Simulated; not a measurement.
## Geometry relaxation of BN₂F₃

The run: geometry relaxation of BN₂F₃. Method and program: RKS PBE-D4/def2-SVP.

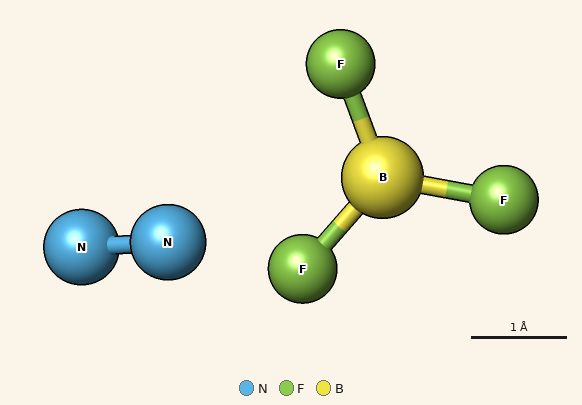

*The starting structure (ball-and-stick view, seen at a tilt).*

Bond lengths as drawn: B–F 1.30 Å and N–N 1.10 Å.

**Input file**
```yaml
crystal:
  periodic: [false, false, false]
  atoms:
    - {symbol: N, position_ang: [0.219400, -0.443200, -2.524500]}
    - {symbol: N, position_ang: [-0.150000, 0.529700, -2.171800]}
    - {symbol: F, position_ang: [-0.698900, 0.549000, 2.123100]}
    - {symbol: B, position_ang: [-0.017700, -0.019000, 1.173300]}
    - {symbol: F, position_ang: [1.208100, 0.346600, 0.939600]}
    - {symbol: F, position_ang: [-0.561000, -0.962900, 0.460300]}
basis:
  gaussian: {orbitals: def2-SVP}
hamiltonian: {xc: pbe, dispersion: d4}
relax: {f_tol: 0.03, max_steps: 250}
```

Run on 4 threads of Arm Neoverse V1, 23 GiB of memory available, shared host.

Command:
```bash
dft run in.yaml --threads 4 --pin off --events-out ev --progress --plain --max-ram 9574MiB
```

**What the program printed**
```
Functional definition: PBE
  name "PBE"
  cite "Perdew, Burke & Ernzerhof, Phys. Rev. Lett. 77, 3865 (1996) doi:10.1103/PhysRevLett.77.3865"
  parent pbe
  parameter kappa = 0.804
  parameter beta = 0.06672455060314922
  exchange = pbe_x(kappa = kappa, mu = beta*pi^2/3)
  correlation = pbe_c(beta = beta)
942 factors; their error is unknown
mean field evaluation 1: about -11787.4962 eV, gradient 4.7e1 eV
mean field evaluation 2: about -11783.7554 eV, gradient 7.0e1 eV
mean field evaluation 4: about -11790.9978 eV, gradient 2.4e0 eV
mean field evaluation 8: about -11791.0106 eV, gradient 1.2e-1 eV
mean field evaluation 16: about -11790.9516 eV, gradient 1.4e-4 eV
mean field -11790.95158155 eV, -433.3094784278 hartree, gradient 4.9e-5 eV, S^2 0.000000; 0 other end points of the search recorded, 0 dependent functions left out
the calculation of the forces begins
reference -11790.95160690 eV, -433.3094793595 hartree; 23, 23 occupied and 61, 61 virtual orbitals, 942 factors
relax step   1: F+E_penalty+E_count = -11791.03306784 eV  Δ(F+E_penalty+E_count) = +0.000e0 eV  max|allowed force component| = 1.745e0 eV/Å  Δτ_max = 0.0000 Å  (26 SCF iters, accepted)
these checks for a lower state are left out or cut short: starts, cluster_reference, orbital_swaps, neighbouring_geometries, increment
942 factors; their error is unknown
mean field -11790.77299965 eV, -433.3029156643 hartree, gradient 1.0e-5 eV, S^2 0.000000; 0 other end points of the search recorded, 0 dependent functions left out
[... from here on the field's lines of each further geometry are left out, up to the last ...]
relax step   2: F+E_penalty+E_count = -11790.85493399 eV  Δ(F+E_penalty+E_count) = +1.781e-1 eV  max|allowed force component| = 5.445e0 eV/Å  Δτ_max = 0.1951 Å  (31 SCF iters, rejected (line search))
relax step   3: F+E_penalty+E_count = -11791.07158901 eV  Δ(F+E_penalty+E_count) = -3.852e-2 eV  max|allowed force component| = 1.877e0 eV/Å  Δτ_max = 0.0951 Å  (33 SCF iters, accepted)
relax step   4: F+E_penalty+E_count = -11791.04134368 eV  Δ(F+E_penalty+E_count) = +3.025e-2 eV  max|allowed force component| = 1.992e0 eV/Å  Δτ_max = 0.0995 Å  (33 SCF iters, rejected (line search))
relax step   5: F+E_penalty+E_count = -11791.08771543 eV  Δ(F+E_penalty+E_count) = -1.613e-2 eV  max|allowed force component| = 1.057e0 eV/Å  Δτ_max = 0.0481 Å  (28 SCF iters, accepted)
relax step   6: F+E_penalty+E_count = -11791.09895429 eV  Δ(F+E_penalty+E_count) = -1.124e-2 eV  max|allowed force component| = 4.366e-1 eV/Å  Δτ_max = 0.0483 Å  (26 SCF iters, accepted)
relax step   7: F+E_penalty+E_count = -11791.10787728 eV  Δ(F+E_penalty+E_count) = -8.923e-3 eV  max|allowed force component| = 4.589e-1 eV/Å  Δτ_max = 0.0741 Å  (27 SCF iters, accepted)
relax step   8: F+E_penalty+E_count = -11791.10905217 eV  Δ(F+E_penalty+E_count) = -1.175e-3 eV  max|allowed force component| = 4.100e-1 eV/Å  Δτ_max = 0.0104 Å  (28 SCF iters, accepted)
relax step   9: F+E_penalty+E_count = -11791.11730255 eV  Δ(F+E_penalty+E_count) = -8.250e-3 eV  max|allowed force component| = 2.522e-1 eV/Å  Δτ_max = 0.1671 Å  (34 SCF iters, accepted)
relax step  10: F+E_penalty+E_count = -11791.11876653 eV  Δ(F+E_penalty+E_count) = -1.464e-3 eV  max|allowed force component| = 2.269e-1 eV/Å  Δτ_max = 0.0133 Å  (28 SCF iters, accepted)
relax step  11: F+E_penalty+E_count = -11791.11967066 eV  Δ(F+E_penalty+E_count) = -9.041e-4 eV  max|allowed force component| = 2.101e-1 eV/Å  Δτ_max = 0.0079 Å  (28 SCF iters, accepted)
relax step  12: F+E_penalty+E_count = -11791.13768357 eV  Δ(F+E_penalty+E_count) = -1.801e-2 eV  max|allowed force component| = 1.968e-1 eV/Å  Δτ_max = 0.1911 Å  (33 SCF iters, accepted)
relax step  13: F+E_penalty+E_count = -11791.13790614 eV  Δ(F+E_penalty+E_count) = -2.226e-4 eV  max|allowed force component| = 1.941e-1 eV/Å  Δτ_max = 0.0134 Å  (27 SCF iters, accepted)
relax step  14: F+E_penalty+E_count = -11790.94541409 eV  Δ(F+E_penalty+E_count) = +1.925e-1 eV  max|allowed force component| = 6.377e0 eV/Å  Δτ_max = 0.1964 Å  (32 SCF iters, rejected (line search))
relax step  15: F+E_penalty+E_count = -11791.14294223 eV  Δ(F+E_penalty+E_count) = -5.036e-3 eV  max|allowed force component| = 3.322e-1 eV/Å  Δτ_max = 0.0982 Å  (27 SCF iters, accepted)
relax step  16: F+E_penalty+E_count = -11791.14597827 eV  Δ(F+E_penalty+E_count) = -3.036e-3 eV  max|allowed force component| = 1.068e0 eV/Å  Δτ_max = 0.0996 Å  (32 SCF iters, accepted)
relax step  17: F+E_penalty+E_count = -11791.15612475 eV  Δ(F+E_penalty+E_count) = -1.015e-2 eV  max|allowed force component| = 5.151e-1 eV/Å  Δτ_max = 0.1275 Å  (32 SCF iters, accepted)
relax step  18: F+E_penalty+E_count = -11791.16052872 eV  Δ(F+E_penalty+E_count) = -4.404e-3 eV  max|allowed force component| = 5.204e-2 eV/Å  Δτ_max = 0.0815 Å  (27 SCF iters, accepted)
relax step  19: F+E_penalty+E_count = -11791.16154788 eV  Δ(F+E_penalty+E_count) = -1.019e-3 eV  max|allowed force component| = 2.925e-2 eV/Å  Δτ_max = 0.0508 Å  (26 SCF iters, accepted)
relax step  20: F+E_penalty+E_count = -11791.15911991 eV  Δ(F+E_penalty+E_count) = +2.428e-3 eV  max|allowed force component| = 8.916e-1 eV/Å  Δτ_max = 0.0625 Å  (27 SCF iters, rejected (line search))
relax step  21: F+E_penalty+E_count = -11791.16157392 eV  Δ(F+E_penalty+E_count) = -2.604e-5 eV  max|allowed force component| = 4.688e-2 eV/Å  Δτ_max = 0.0296 Å  (27 SCF iters, accepted)
relax step  22: F+E_penalty+E_count = -11791.16146662 eV  Δ(F+E_penalty+E_count) = +1.073e-4 eV  max|allowed force component| = 1.195e-1 eV/Å  Δτ_max = 0.0217 Å  (27 SCF iters, rejected (line search))
relax step  23: F+E_penalty+E_count = -11791.16179376 eV  Δ(F+E_penalty+E_count) = -2.198e-4 eV  max|allowed force component| = 7.243e-2 eV/Å  Δτ_max = 0.0108 Å  (27 SCF iters, accepted)
relax step  24: F+E_penalty+E_count = -11791.16196930 eV  Δ(F+E_penalty+E_count) = -1.755e-4 eV  max|allowed force component| = 1.392e-2 eV/Å  Δτ_max = 0.0206 Å  (27 SCF iters, accepted)
relax step  25: F+E_penalty+E_count = -11791.15873771 eV  Δ(F+E_penalty+E_count) = +3.232e-3 eV  max|allowed force component| = 9.708e-1 eV/Å  Δτ_max = 0.0708 Å  (27 SCF iters, rejected (line search))
relax step  26: F+E_penalty+E_count = -11791.16204196 eV  Δ(F+E_penalty+E_count) = -7.266e-5 eV  max|allowed force component| = 1.168e-2 eV/Å  Δτ_max = 0.0135 Å  (27 SCF iters, accepted)
relax step  27: F+E_penalty+E_count = -11791.16175387 eV  Δ(F+E_penalty+E_count) = +2.881e-4 eV  max|allowed force component| = 3.249e-1 eV/Å  Δτ_max = 0.0366 Å  (26 SCF iters, rejected (line search))
relax step  28: F+E_penalty+E_count = -11791.16209204 eV  Δ(F+E_penalty+E_count) = -5.008e-5 eV  max|allowed force component| = 3.354e-2 eV/Å  Δτ_max = 0.0135 Å  (27 SCF iters, accepted)
relax step  29: F+E_penalty+E_count = -11791.16199483 eV  Δ(F+E_penalty+E_count) = +9.721e-5 eV  max|allowed force component| = 1.321e-1 eV/Å  Δτ_max = 0.0183 Å  (27 SCF iters, rejected (line search))
relax step  30: F+E_penalty+E_count = -11791.16211186 eV  Δ(F+E_penalty+E_count) = -1.982e-5 eV  max|allowed force component| = 3.305e-2 eV/Å  Δτ_max = 0.0089 Å  (28 SCF iters, accepted)
relax step  31: F+E_penalty+E_count = -11791.16213368 eV  Δ(F+E_penalty+E_count) = -2.182e-5 eV  max|allowed force component| = 4.566e-2 eV/Å  Δτ_max = 0.0094 Å  (27 SCF iters, accepted)
relax step  32: F+E_penalty+E_count = -11791.16214050 eV  Δ(F+E_penalty+E_count) = -6.822e-6 eV  max|allowed force component| = 3.111e-2 eV/Å  Δτ_max = 0.0021 Å  (29 SCF iters, accepted)
the calculation of the forces begins
reference -11791.07542259 eV, -433.3140295021 hartree; 23, 23 occupied and 61, 61 virtual orbitals, 942 factors
relax step  33: F+E_penalty+E_count = -11791.16214953 eV  Δ(F+E_penalty+E_count) = -9.025e-6 eV  max|allowed force component| = 6.831e-3 eV/Å  Δτ_max = 0.0055 Å  (28 SCF iters, accepted)
942 factors; their error is unknown
mean field evaluation 256: about -11791.0653 eV, gradient 6.2e0 eV
```

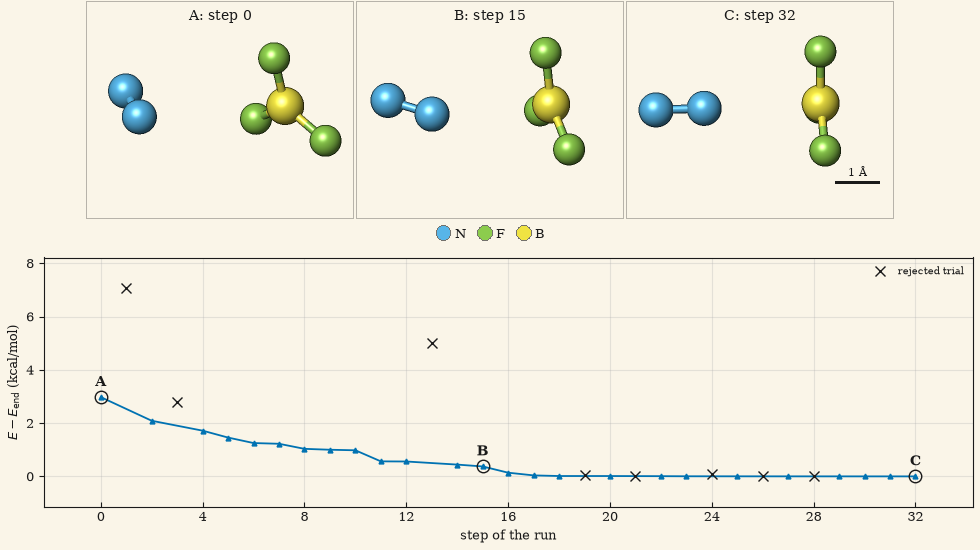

*Frames of the relaxation (ball-and-stick view, seen at a tilt) above the curves, on which the letters mark them (the first geometry is step 0 here and step 1 in the log).*

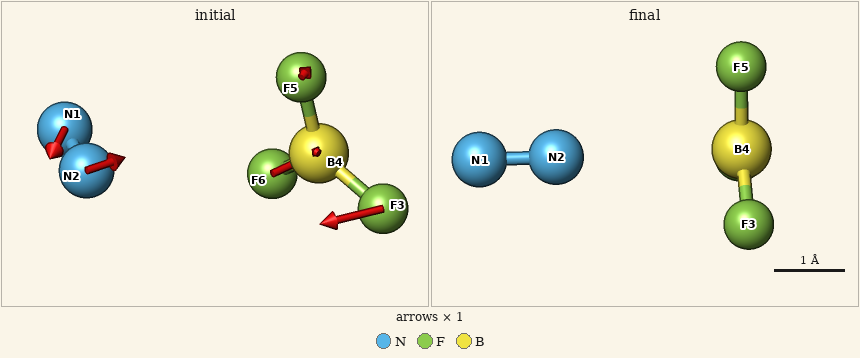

*Before (left) and after (right) the relaxation, at one scale (ball-and-stick view, seen at a tilt). The red arrows give the displacements, at true length.*

The atom that moves furthest after the best rigid fit is F3 (0.99 Å). By element the largest moves are F 0.99 Å, N 0.76 Å, B 0.14 Å. Among the contacts that change: B4–F5 1.300 → 1.325 Å, N1–N2 1.099 → 1.111 Å. The energy falls by 2.98 kcal/mol in 32 geometry steps. Largest force component: 1.7 eV/Å at the start, 0.0068 eV/Å at the end. The line search rejected the trial steps at points 1, 3, 13, 19, 21, 24, 26, 28 (counted from 0) and went back. (Atoms are counted from 1 in the order of the input.)

```
mean field -11791.07539681 eV, -433.3140285547 hartree, gradient 1.5e-5 eV, S^2 0.000000; 1 other end points of the search recorded, 0 dependent functions left out
the calculation of the forces begins
reference -11791.07542259 eV, -433.3140295021 hartree; 23, 23 occupied and 61, 61 virtual orbitals, 942 factors
Total energy: -11791.16217531 eV, -433.3172176057 hartree
Atom 0 at    -0.078362     0.303825    -2.713595 Å, force     0.000019    -0.000460     0.006621 eV/Å
Atom 1 at    -0.051791     0.187821    -1.609115 Å, force    -0.000019     0.000471    -0.006831 eV/Å
Atom 2 at    -0.817465     0.881607     1.233004 Å, force     0.002077    -0.002755    -0.000018 eV/Å
Atom 3 at     0.031921    -0.120764     1.063291 Å, force    -0.002714    -0.000192    -0.001297 eV/Å
Atom 4 at     1.336576     0.108793     1.070685 Å, force     0.000760     0.000790     0.000675 eV/Å
Atom 5 at    -0.420979    -1.361082     0.955730 Å, force    -0.000123     0.002146     0.000850 eV/Å
Dipole moment:    -0.003586     0.013484    -0.116934 e Å
```

**Trajectory as extended XYZ (Å, eV, eV/Å), 16 of the 33 frames kept, from step=1 to step=33**
```
6
Properties=species:S:1:pos:R:3:forces:R:3 step=1 energy=-11791.03307
N     0.2194   -0.4432   -2.5245    0.6667  -1.7443  -0.6690
N    -0.1500    0.5297   -2.1718   -0.6580   1.7449   0.6722
F    -0.6989    0.5490    2.1231   -0.6777   0.5887   0.9386
B    -0.0177   -0.0190    1.1733    0.0061  -0.0492  -0.0327
F     1.2081    0.3466    0.9396    1.1835   0.3658  -0.2377
F    -0.5610   -0.9629    0.4603   -0.5206  -0.9060  -0.6715
6
Properties=species:S:1:pos:R:3:forces:R:3 step=3 energy=-11791.07159
N     0.2179   -0.4307   -2.6075   -0.7015   1.8768   1.0225
N    -0.1336    0.5032   -2.0820    0.7093  -1.8693  -1.0207
F    -0.7116    0.5738    2.1252   -0.1473   0.1129   0.2760
B    -0.0176   -0.0236    1.1789   -0.0668   0.1376  -0.1601
F     1.2162    0.3592    0.9224    0.3164   0.0416  -0.0176
F    -0.5714   -0.9816    0.4629   -0.1100  -0.2997  -0.1001
6
Properties=species:S:1:pos:R:3:forces:R:3 step=5 energy=-11791.08771
N     0.2077   -0.4066   -2.6379   -0.3697   1.0569   0.6591
N    -0.1110    0.4912   -2.0479    0.3739  -1.0532  -0.6477
F    -0.7123    0.5871    2.1145   -0.2305   0.2456   0.2200
B    -0.0284   -0.0108    1.1629    0.0558  -0.2154   0.0766
F     1.2107    0.3535    0.9105    0.3202   0.1555  -0.1241
F    -0.5668   -1.0143    0.4979   -0.1498  -0.1894  -0.1839
6
Properties=species:S:1:pos:R:3:forces:R:3 step=7 energy=-11791.10788
N     0.2122   -0.3233   -2.6834   -0.1779   0.4589   0.3967
N    -0.1019    0.4526   -1.9456    0.1749  -0.4560  -0.3841
F    -0.7272    0.6600    2.0389   -0.0968   0.0765   0.0912
B    -0.0274   -0.0291    1.1569   -0.1563  -0.1758  -0.1240
F     1.2054    0.3318    0.8632    0.2449   0.0608  -0.0409
F    -0.5612   -1.0917    0.5700    0.0114   0.0357   0.0611
6
Properties=species:S:1:pos:R:3:forces:R:3 step=10 energy=-11791.11877
N     0.1723   -0.2623   -2.6336   -0.0740   0.1922   0.1548
N    -0.1312    0.4443   -1.8289    0.0740  -0.1838  -0.1634
F    -0.7779    0.7367    1.8721    0.2060  -0.1976  -0.2269
B    -0.0120   -0.0417    1.1111   -0.0639   0.1010   0.0858
F     1.2571    0.2762    0.8946   -0.1457  -0.0015   0.0558
F    -0.5085   -1.1531    0.5847    0.0036   0.0896   0.0939
6
Properties=species:S:1:pos:R:3:forces:R:3 step=12 energy=-11791.13768
N     0.1207   -0.1240   -2.6975   -0.0687   0.1526   0.1968
N    -0.1443    0.4128   -1.7592    0.0703  -0.1590  -0.1690
F    -0.8019    0.8039    1.6863   -0.0534   0.0749   0.0285
B     0.0045   -0.0686    1.1075    0.0392   0.0076  -0.0409
F     1.2894    0.2123    0.9598    0.0213  -0.0055  -0.0017
F    -0.4685   -1.2362    0.7030   -0.0087  -0.0705  -0.0136
6
Properties=species:S:1:pos:R:3:forces:R:3 step=14 energy=-11790.94541 accepted=F
N     0.0729    0.0215   -2.8055   -1.2139   1.6844   6.3773
N    -0.1370    0.3127   -1.6960    1.2177  -1.6876  -6.3292
F    -0.8326    0.8792    1.5162    0.4648  -0.5832  -0.2643
B     0.0144   -0.0789    1.1132   -0.3895   0.0890   0.0969
F     1.3134    0.1711    1.0336   -0.1255   0.0492   0.0108
F    -0.4314   -1.3055    0.8384    0.0464   0.4483   0.1086
6
Properties=species:S:1:pos:R:3:forces:R:3 step=16 energy=-11791.14598
N     0.0635    0.0407   -2.6864   -0.2237   0.3800   1.0676
N    -0.1459    0.3873   -1.6431    0.2201  -0.3739  -1.0667
F    -0.7954    0.8254    1.5594    0.1046  -0.1277  -0.0550
B     0.0194   -0.1037    1.0749   -0.0945   0.0779  -0.0569
F     1.3154    0.1445    0.9595   -0.0204  -0.0059   0.0428
F    -0.4570   -1.2940    0.7357    0.0139   0.0496   0.0680
6
Properties=species:S:1:pos:R:3:forces:R:3 step=18 energy=-11791.16053
N    -0.0067    0.1741   -2.7302   -0.0078   0.0106   0.0520
N    -0.1001    0.2690   -1.6270    0.0081  -0.0109  -0.0358
F    -0.8178    0.8714    1.3647   -0.0016   0.0048  -0.0104
B     0.0253   -0.1072    1.0737    0.0009   0.0019  -0.0008
F     1.3281    0.1298    1.0372   -0.0024  -0.0026  -0.0041
F    -0.4289   -1.3368    0.8815    0.0028  -0.0038  -0.0010
6
Properties=species:S:1:pos:R:3:forces:R:3 step=20 energy=-11791.15912 accepted=F
N    -0.0596    0.2718   -2.7091   -0.0082  -0.0408   0.8834
N    -0.0683    0.2170   -1.5936    0.0088   0.0397  -0.8916
F    -0.8171    0.8801    1.2595    0.0407  -0.0547  -0.0158
B     0.0307   -0.1190    1.0564   -0.0229   0.0003   0.0315
F     1.3361    0.1093    1.0557   -0.0198   0.0075  -0.0054
F    -0.4220   -1.3589    0.9311    0.0014   0.0481  -0.0021
6
Properties=species:S:1:pos:R:3:forces:R:3 step=22 energy=-11791.16147 accepted=F
N    -0.0475    0.2508   -2.7077   -0.0065   0.0046   0.1160
N    -0.0805    0.2370   -1.5966    0.0101  -0.0114  -0.1195
F    -0.8165    0.8780    1.2666    0.0071  -0.0127  -0.0178
B     0.0306   -0.1184    1.0549   -0.0028  -0.0048   0.0698
F     1.3356    0.1107    1.0539   -0.0043   0.0063  -0.0236
F    -0.4217   -1.3578    0.9289   -0.0036   0.0180  -0.0249
6
Properties=species:S:1:pos:R:3:forces:R:3 step=24 energy=-11791.16197
N    -0.0519    0.2583   -2.7141   -0.0010   0.0026  -0.0139
N    -0.0713    0.2202   -1.6042    0.0010  -0.0023   0.0126
F    -0.8173    0.8785    1.2767   -0.0008   0.0012  -0.0009
B     0.0298   -0.1168    1.0623   -0.0008  -0.0012   0.0000
F     1.3343    0.1141    1.0539    0.0010  -0.0003   0.0008
F    -0.4236   -1.3542    0.9254    0.0006   0.0000   0.0015
6
Properties=species:S:1:pos:R:3:forces:R:3 step=27 energy=-11791.16175 accepted=F
N    -0.0764    0.3018   -2.7195    0.0068  -0.0331   0.3249
N    -0.0529    0.1893   -1.6124   -0.0071   0.0335  -0.3216
F    -0.8176    0.8814    1.2412    0.0197  -0.0234  -0.0098
B     0.0319   -0.1206    1.0651   -0.0281   0.0077   0.0127
F     1.3364    0.1091    1.0709    0.0035   0.0006  -0.0040
F    -0.4215   -1.3608    0.9546    0.0052   0.0146  -0.0022
6
Properties=species:S:1:pos:R:3:forces:R:3 step=29 energy=-11791.16200 accepted=F
N    -0.0743    0.2975   -2.7148    0.0021  -0.0120   0.1295
N    -0.0545    0.1921   -1.6083   -0.0025   0.0127  -0.1321
F    -0.8176    0.8813    1.2400    0.0043  -0.0066   0.0153
B     0.0316   -0.1205    1.0660   -0.0004   0.0079  -0.0476
F     1.3363    0.1098    1.0670   -0.0049  -0.0029   0.0172
F    -0.4216   -1.3600    0.9501    0.0014   0.0009   0.0177
6
Properties=species:S:1:pos:R:3:forces:R:3 step=31 energy=-11791.16213
N    -0.0744    0.2975   -2.7144    0.0005  -0.0039   0.0455
N    -0.0546    0.1924   -1.6084   -0.0006   0.0041  -0.0457
F    -0.8175    0.8813    1.2401    0.0043  -0.0059  -0.0020
B     0.0316   -0.1202    1.0632   -0.0044   0.0003   0.0021
F     1.3362    0.1095    1.0682    0.0006   0.0013  -0.0002
F    -0.4213   -1.3602    0.9514   -0.0004   0.0041   0.0002
6
Properties=species:S:1:pos:R:3:forces:R:3 step=33 energy=-11791.16215
N    -0.0784    0.3038   -2.7136    0.0000  -0.0005   0.0066
N    -0.0518    0.1878   -1.6091    0.0000   0.0005  -0.0068
F    -0.8175    0.8816    1.2330    0.0021  -0.0028   0.0000
B     0.0319   -0.1208    1.0633   -0.0027  -0.0002  -0.0013
F     1.3366    0.1088    1.0707    0.0008   0.0008   0.0007
F    -0.4210   -1.3611    0.9557   -0.0001   0.0021   0.0008
```

**Results in brief**

| quantity | value |
| --- | --- |
| outcome | converged |
| total energy | −11791.1622 eV |
| mean-field energy | −11791.0754 eV |
| dispersion energy | −0.0868 eV |
| SCF solution under orbital rotations | stable |
| largest force (length of the vector) at the end | 0.007 eV/Å |
| dipole moment | 0.57 D |
| wall time | 19 s (CPU time 65 s) |
| peak memory | 0.12 GiB |
